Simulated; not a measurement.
# C$_{2}$H$_{8}$Mg$_{2}$: single-point calculation

The run: single-point calculation of C$_{2}$H$_{8}$Mg$_{2}$. Method and program: RKS BLYP-D4/def2-TZVP.

The geometry comes from this level: B3LYP-D4/def2-SVP.

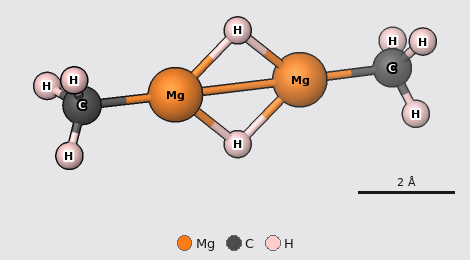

*The structure (ball-and-stick view, seen at a tilt). Sticks mark near contacts.*

**Input file**
```yaml
crystal:
  periodic: [false, false, false]
  atoms:
    - {symbol: Mg, position_ang: [-0.174973, -1.357306, -0.299683]}
    - {symbol: C, position_ang: [-0.485977, -3.383102, -0.720055]}
    - {symbol: H, position_ang: [0.374449, -0.299982, 1.158837]}
    - {symbol: Mg, position_ang: [0.211430, 1.356765, 0.277884]}
    - {symbol: C, position_ang: [0.477849, 3.383760, 0.722411]}
    - {symbol: H, position_ang: [-0.329800, 0.298846, -1.183292]}
    - {symbol: H, position_ang: [0.281485, -4.025632, -0.253435]}
    - {symbol: H, position_ang: [-0.471444, -3.590621, -1.804335]}
    - {symbol: H, position_ang: [-1.463938, -3.730807, -0.340610]}
    - {symbol: H, position_ang: [0.529176, 4.007026, -0.187383]}
    - {symbol: H, position_ang: [-0.353401, 3.777545, 1.334921]}
    - {symbol: H, position_ang: [1.405145, 3.563518, 1.294740]}
basis:
  gaussian: {orbitals: def2-TZVP, initial_orbitals: start.molden}
hamiltonian: {xc: {name: BLYP}, dispersion: d4}
scf: {omitted_lower_state_checks: [starts]}
output: {orbitals: {seedname: orbitals}}
```

Run on 4 threads of Arm Neoverse V2, 23 GiB of memory available, shared host.

Launch command:
```bash
dft run in.yaml --threads 4 --pin off --events-out ev --progress --plain --max-ram 3916MiB
```

**Output**
```
Functional definition: BLYP
  name "BLYP"
  cite "Becke, Phys. Rev. A 38, 3098 (1988) doi:10.1103/PhysRevA.38.3098"
  cite "Lee, Yang & Parr, Phys. Rev. B 37, 785 (1988) doi:10.1103/PhysRevB.37.785"
  parameter beta = 0.0042
  parameter a = 0.04918
  parameter b = 0.132
  parameter c = 0.2533
  parameter d = 0.349
  exchange = b88_x(beta = beta)
  correlation = lyp_c(a = a, b = b, c = c, d = d)
these checks for a lower state are left out or cut short: starts
1288 factors; their error is unknown
mean field evaluation 1: about -13092.5491 eV, gradient 1.1e1 eV
mean field evaluation 2: about -13092.7388 eV, gradient 1.7e-1 eV
mean field evaluation 4: about -13092.7047 eV, gradient 4.1e-4 eV
mean field -13092.70471396 eV, -481.1480236840 hartree, gradient 1.1e-5 eV, S^2 0.000000; 0 other end points of the search recorded, 0 dependent functions left out
reference -13092.70519216 eV, -481.1480412574 hartree; 22, 22 occupied and 152, 152 virtual orbitals, 1288 factors
Total energy: -13093.08663584 eV, -481.1620590544 hartree
Checks for a lower state left out: starts
```

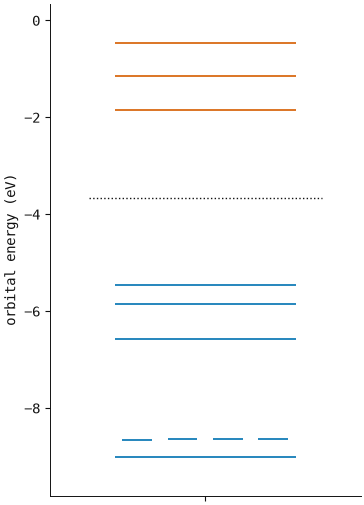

*Orbital energies near the frontier; the dotted line parts filled from empty levels, and levels within 0.02 eV of each other stand side by side.*

Highest filled −5.47 eV, lowest empty −1.85 eV, 3.62 eV apart.

**Summary**

```tsv
quantity	value
outcome	converged
total energy	−13093.0866 eV
mean-field energy	−13092.7052 eV
dispersion energy	−0.3814 eV
SCF solution under orbital rotations	stable
HOMO	−5.47 eV
LUMO	−1.85 eV
wall time	1.7 s (CPU time 5.7 s)
peak memory	0.37 GiB
```
